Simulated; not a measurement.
**Geometry relaxation, with input and output: H$_{3}$SeSO (charge +1)**

H$_{3}$SeSO, charge +1, computed with RKS PBE-D4/def2-SVP.

Figures and captions count atoms from 1; the log counts them from 0 in places.

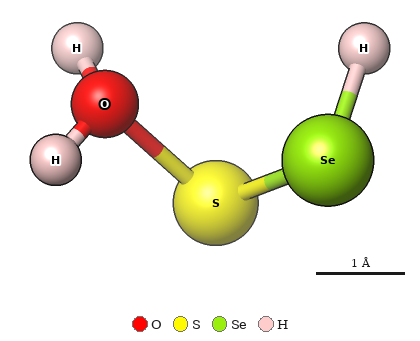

Fig. 1: The starting structure (ball-and-stick view, seen at a tilt). Bond lengths as drawn: H–O 0.93 to 1.01 Å, H–Se 1.56 Å, O–S 1.88 Å and S–Se 1.90 Å.

Input
```yaml
crystal:
  periodic: [false, false, false]
  atoms:
    - {symbol: O, position_ang: [-0.476153, 0.482157, -0.754723]}
    - {symbol: S, position_ang: [-0.048075, -1.179453, 0.024618]}
    - {symbol: Se, position_ang: [0.114057, -0.339616, 1.716060]}
    - {symbol: H, position_ang: [-1.377998, 0.347815, -0.922917]}
    - {symbol: H, position_ang: [0.191423, 0.622307, -1.497843]}
    - {symbol: H, position_ang: [1.596744, 0.066789, 1.434805]}
basis:
  gaussian: {orbitals: def2-SVP}
total_charge: 1
hamiltonian: {xc: pbe, dispersion: d4}
relax: {f_tol: 0.03, max_steps: 250}
```

Run as:
```bash
dft run in.yaml --threads 2 --pin off --events-out ev --progress --plain --max-ram 4352MiB
```

Output
```
Functional definition: PBE
  name "PBE"
  cite "Perdew, Burke & Ernzerhof, Phys. Rev. Lett. 77, 3865 (1996) doi:10.1103/PhysRevLett.77.3865"
  parent pbe
  parameter kappa = 0.804
  parameter beta = 0.06672455060314922
  exchange = pbe_x(kappa = kappa, mu = beta*pi^2/3)
  correlation = pbe_c(beta = beta)
868 factors; their error is unknown
mean field evaluation 1: about -78229.2040 eV, gradient 8.1e1 eV
mean field evaluation 2: about -78094.2061 eV, gradient 1.9e2 eV
mean field evaluation 4: about -78240.4680 eV, gradient 2.0e1 eV
mean field evaluation 8: about -78241.5392 eV, gradient 2.7e-1 eV
mean field evaluation 16: about -78241.4172 eV, gradient 8.0e-5 eV
mean field -78241.41716714 eV, -2875.3190469551 hartree, gradient 2.1e-5 eV, S^2 0.000000; 0 other end points of the search recorded, 0 dependent functions left out
the calculation of the forces begins
reference -78241.41719282 eV, -2875.3190478987 hartree; 30, 30 occupied and 49, 49 virtual orbitals, 868 factors
relax step   1: F+E_penalty+E_count = -78241.52931037 eV  Δ(F+E_penalty+E_count) = +0.000e0 eV  max|allowed force component| = 6.753e0 eV/Å  Δτ_max = 0.0000 Å  (28 SCF iters, accepted)
these checks for a lower state are left out or cut short: starts, cluster_reference, orbital_swaps, neighbouring_geometries, increment
868 factors; their error is unknown
mean field -78242.61332543 eV, -2875.3630049614 hartree, gradient 7.1e-5 eV, S^2 0.000000; 0 other end points of the search recorded, 0 dependent functions left out
the calculation of the forces begins
reference -78242.61335247 eV, -2875.3630059552 hartree; 30, 30 occupied and 49, 49 virtual orbitals, 868 factors
relax step   2: F+E_penalty+E_count = -78242.72214402 eV  Δ(F+E_penalty+E_count) = -1.193e0 eV  max|allowed force component| = 9.914e-1 eV/Å  Δτ_max = 0.1943 Å  (32 SCF iters, accepted)
these checks for a lower state are left out or cut short: starts, cluster_reference, orbital_swaps, neighbouring_geometries, increment
868 factors; their error is unknown
mean field -78242.87617397 eV, -2875.3726644670 hartree, gradient 1.7e-5 eV, S^2 0.000000; 0 other end points of the search recorded, 0 dependent functions left out
the calculation of the forces begins
reference -78242.87620176 eV, -2875.3726654883 hartree; 30, 30 occupied and 49, 49 virtual orbitals, 868 factors
relax step   3: F+E_penalty+E_count = -78242.98170628 eV  Δ(F+E_penalty+E_count) = -2.596e-1 eV  max|allowed force component| = 6.368e-1 eV/Å  Δτ_max = 0.1942 Å  (29 SCF iters, accepted)
these checks for a lower state are left out or cut short: starts, cluster_reference, orbital_swaps, neighbouring_geometries, increment
868 factors; their error is unknown
mean field evaluation 32: about -78242.9014 eV, gradient 8.2e0 eV
mean field -78243.00470302 eV, -2875.3773878228 hartree, gradient 1.5e-5 eV, S^2 0.000000; 0 other end points of the search recorded, 0 dependent functions left out
the calculation of the forces begins
reference -78243.00473102 eV, -2875.3773888514 hartree; 30, 30 occupied and 49, 49 virtual orbitals, 868 factors
relax step   4: F+E_penalty+E_count = -78243.10758382 eV  Δ(F+E_penalty+E_count) = -1.259e-1 eV  max|allowed force component| = 2.767e-1 eV/Å  Δτ_max = 0.2000 Å  (29 SCF iters, accepted)
these checks for a lower state are left out or cut short: starts, cluster_reference, orbital_swaps, neighbouring_geometries, increment
868 factors; their error is unknown
mean field -78243.02725100 eV, -2875.3782164456 hartree, gradient 6.7e-5 eV, S^2 0.000000; 0 other end points of the search recorded, 0 dependent functions left out
the calculation of the forces begins
reference -78243.02727910 eV, -2875.3782174783 hartree; 30, 30 occupied and 49, 49 virtual orbitals, 868 factors
relax step   5: F+E_penalty+E_count = -78243.12877083 eV  Δ(F+E_penalty+E_count) = -2.119e-2 eV  max|allowed force component| = 9.303e-2 eV/Å  Δτ_max = 0.0918 Å  (26 SCF iters, accepted)
these checks for a lower state are left out or cut short: starts, cluster_reference, orbital_swaps, neighbouring_geometries, increment
868 factors; their error is unknown
mean field -78243.02878209 eV, -2875.3782727120 hartree, gradient 7.0e-5 eV, S^2 0.000000; 0 other end points of the search recorded, 0 dependent functions left out
the calculation of the forces begins
reference -78243.02881028 eV, -2875.3782737482 hartree; 30, 30 occupied and 49, 49 virtual orbitals, 868 factors
relax step   6: F+E_penalty+E_count = -78243.13015514 eV  Δ(F+E_penalty+E_count) = -1.384e-3 eV  max|allowed force component| = 3.100e-2 eV/Å  Δτ_max = 0.0181 Å  (27 SCF iters, accepted)
these checks for a lower state are left out or cut short: starts, cluster_reference, orbital_swaps, neighbouring_geometries, increment
868 factors; their error is unknown
mean field -78243.02898401 eV, -2875.3782801325 hartree, gradient 6.8e-5 eV, S^2 0.000000; 0 other end points of the search recorded, 0 dependent functions left out
the calculation of the forces begins
reference -78243.02901218 eV, -2875.3782811677 hartree; 30, 30 occupied and 49, 49 virtual orbitals, 868 factors
relax step   7: F+E_penalty+E_count = -78243.13038556 eV  Δ(F+E_penalty+E_count) = -2.304e-4 eV  max|allowed force component| = 1.540e-2 eV/Å  Δτ_max = 0.0053 Å  (27 SCF iters, accepted)
868 factors; their error is unknown
mean field evaluation 64: about -78243.1481 eV, gradient 1.3e-1 eV
```

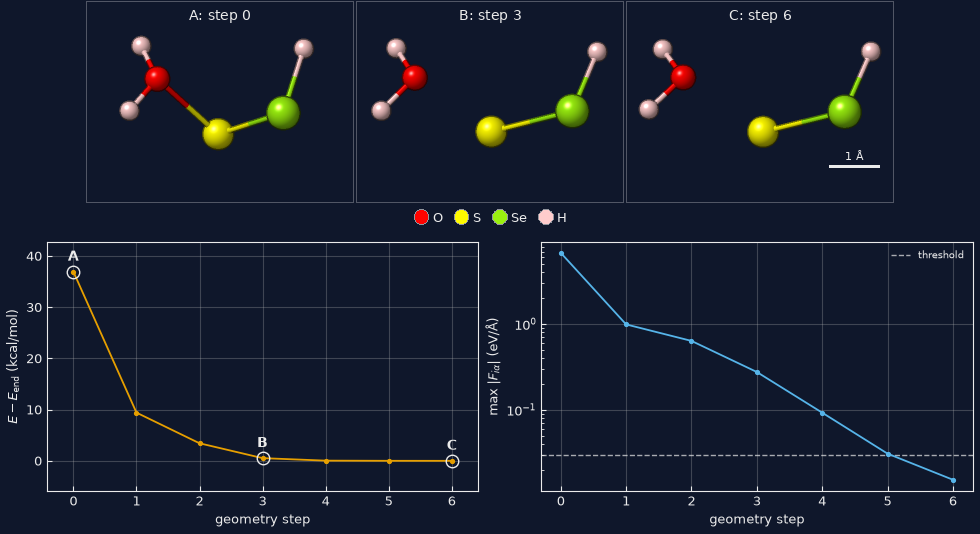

Fig. 2: Frames of the relaxation (ball-and-stick view, seen at a tilt) above the curves, on which the letters mark them (the first geometry is step 0 here and step 1 in the log).

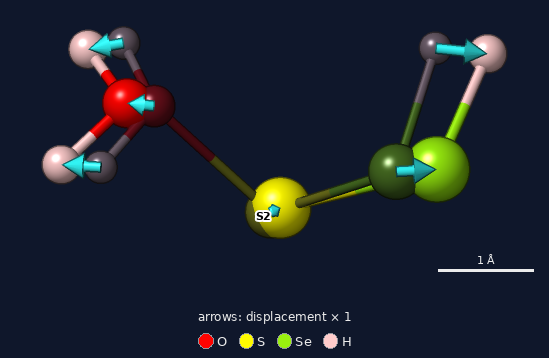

Fig. 3: Start (faint) and end (solid) with the displacements as teal arrows, at true length (ball-and-stick view, seen at a tilt). The two geometries are laid on each other by the best rigid fit. After 6 geometry steps the energy has fallen by 36.9 kcal/mol. Largest force component: 6.8 eV/Å at the start, 0.015 eV/Å at the end. H6 moves most after the best rigid fit: 0.55 Å. By element the largest moves are H 0.55 Å, Se 0.43 Å, O 0.29 Å, S 0.11 Å. Among the contacts that change: O1–S2 1.885 → 2.143 Å, S2–Se3 1.895 → 2.086 Å, O1–H4 0.927 → 0.987 Å, Se3–H6 1.563 → 1.508 Å. Among the angles that change: H4–O1–H5 122.0° → 106.2°, S2–Se3–H6 92.1° → 99.3°. (Atoms are counted from 1 in the order of the input.)

```
mean field -78243.02898401 eV, -2875.3782801325 hartree, gradient 6.8e-5 eV, S^2 0.000000; 1 other end points of the search recorded, 0 dependent functions left out
the calculation of the forces begins
reference -78243.02901218 eV, -2875.3782811677 hartree; 30, 30 occupied and 49, 49 virtual orbitals, 868 factors
Total energy: -78243.13041373 eV, -2875.3820076060 hartree
Atom 0 at    -0.615304     0.584381    -0.986264 Å, force    -0.001725     0.002149    -0.015402 eV/Å
Atom 1 at     0.006519    -1.142323     0.121006 Å, force    -0.000368     0.004511     0.000358 eV/Å
Atom 2 at     0.364558    -0.438494     2.051733 Å, force     0.003132    -0.005138    -0.004184 eV/Å
Atom 3 at    -1.532156     0.419595    -1.311567 Å, force     0.012537     0.003567     0.004795 eV/Å
Atom 4 at    -0.048120     0.664277    -1.789822 Å, force    -0.009115    -0.008304     0.014702 eV/Å
Atom 5 at     1.824500    -0.087436     1.914915 Å, force    -0.004461     0.003216    -0.000269 eV/Å
Dipole moment:    -0.105126     0.318979    -0.833507 e Å
```

Trajectory as extended XYZ (Å, eV, eV/Å), 7 frames, from step=1 to step=7
```
6
Properties=species:S:1:pos:R:3:forces:R:3 step=1 energy=-78241.52931
O    -0.4762    0.4822   -0.7547    3.5027   1.4441  -1.0186
S    -0.0481   -1.1795    0.0246   -0.5809  -4.3715  -4.9194
Se    0.1141   -0.3396    1.7161    2.3652   2.4432   6.7530
H    -1.3780    0.3478   -0.9229   -3.1801   0.2333  -1.7274
H     0.1914    0.6223   -1.4978   -1.3770   0.2288  -0.0155
H     1.5967    0.0668    1.4348   -0.7300   0.0222   0.9280
6
Properties=species:S:1:pos:R:3:forces:R:3 step=2 energy=-78242.72214
O    -0.4797    0.4760   -0.8239    0.7155   0.2680   0.0450
S    -0.0852   -1.2354   -0.0133    0.2689  -0.6226   0.3729
Se    0.2189   -0.3731    1.8762    0.5758  -0.0863   0.5124
H    -1.4275    0.3995   -1.0098   -0.7123   0.4660  -0.9914
H     0.1519    0.6462   -1.5684   -0.7001   0.1059  -0.3427
H     1.6216    0.0867    1.5391   -0.1477  -0.1311   0.4040
6
Properties=species:S:1:pos:R:3:forces:R:3 step=3 energy=-78242.98171
O    -0.5329    0.4816   -0.9110    0.2273   0.2534   0.3223
S    -0.0540   -1.1841    0.0328    0.2504  -0.3361   0.4371
Se    0.2896   -0.4091    1.9664    0.1047  -0.0773  -0.0645
H    -1.4863    0.4263   -1.1267   -0.1664   0.2338  -0.6368
H     0.0796    0.6629   -1.6643   -0.4622  -0.0038  -0.2517
H     1.7041    0.0224    1.7028    0.0461  -0.0699   0.1936
6
Properties=species:S:1:pos:R:3:forces:R:3 step=4 energy=-78243.10758
O    -0.6041    0.5748   -0.9555    0.0741  -0.0287   0.0791
S    -0.0036   -1.1368    0.0864   -0.0174  -0.0176   0.2767
Se    0.3355   -0.4006    2.0242    0.0520  -0.1473  -0.1643
H    -1.5226    0.3870   -1.2665    0.1340   0.1101  -0.2185
H     0.0010    0.6632   -1.7322   -0.2766   0.0241  -0.0714
H     1.7939   -0.0876    1.8436    0.0339   0.0594   0.0983
6
Properties=species:S:1:pos:R:3:forces:R:3 step=5 energy=-78243.12877
O    -0.6200    0.5911   -0.9850    0.0448  -0.0394  -0.0652
S     0.0019   -1.1388    0.1132    0.0313   0.0268   0.0433
Se    0.3651   -0.4286    2.0409   -0.0246  -0.0325   0.0453
H    -1.5341    0.4077   -1.3104    0.0504   0.0370  -0.0229
H    -0.0446    0.6636   -1.7856   -0.0930   0.0052   0.0529
H     1.8317   -0.0951    1.9269   -0.0088   0.0030  -0.0533
6
Properties=species:S:1:pos:R:3:forces:R:3 step=6 energy=-78243.13016
O    -0.6142    0.5803   -0.9875    0.0009   0.0257  -0.0168
S     0.0064   -1.1429    0.1239   -0.0066  -0.0056  -0.0143
Se    0.3639   -0.4386    2.0545    0.0268   0.0053  -0.0171
H    -1.5321    0.4197   -1.3117    0.0141  -0.0022   0.0021
H    -0.0481    0.6694   -1.7913   -0.0160  -0.0246   0.0310
H     1.8242   -0.0879    1.9121   -0.0192   0.0014   0.0151
6
Properties=species:S:1:pos:R:3:forces:R:3 step=7 energy=-78243.13039
O    -0.6153    0.5844   -0.9863   -0.0017   0.0021  -0.0154
S     0.0065   -1.1423    0.1210   -0.0004   0.0045   0.0004
Se    0.3646   -0.4385    2.0517    0.0031  -0.0051  -0.0042
H    -1.5322    0.4196   -1.3116    0.0125   0.0036   0.0048
H    -0.0481    0.6643   -1.7898   -0.0091  -0.0083   0.0147
H     1.8245   -0.0874    1.9149   -0.0045   0.0032  -0.0003
```

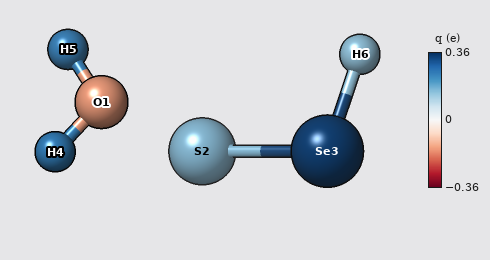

Fig. 4: Mulliken charges, as the colour of each atom (ball-and-stick view, seen on its broad side; atoms are numbered from 1 in the order of the input). By element: O −0.15, S +0.16, Se +0.34 and H +0.15 to +0.25 e.

Key numbers

| quantity | value |
| --- | --- |
| outcome | converged |
| total energy | −78243.1304 eV |
| mean-field energy | −78243.0290 eV |
| dispersion energy | −0.1014 eV |
| SCF solution under orbital rotations | stable |
| largest force (length of the vector) at the end | 0.019 eV/Å |
| hardware | 2 threads of Arm Neoverse V1, 23 GiB of memory available, shared host |
| wall time | 10 s (CPU time 18 s) |
| peak memory | 0.37 GiB |
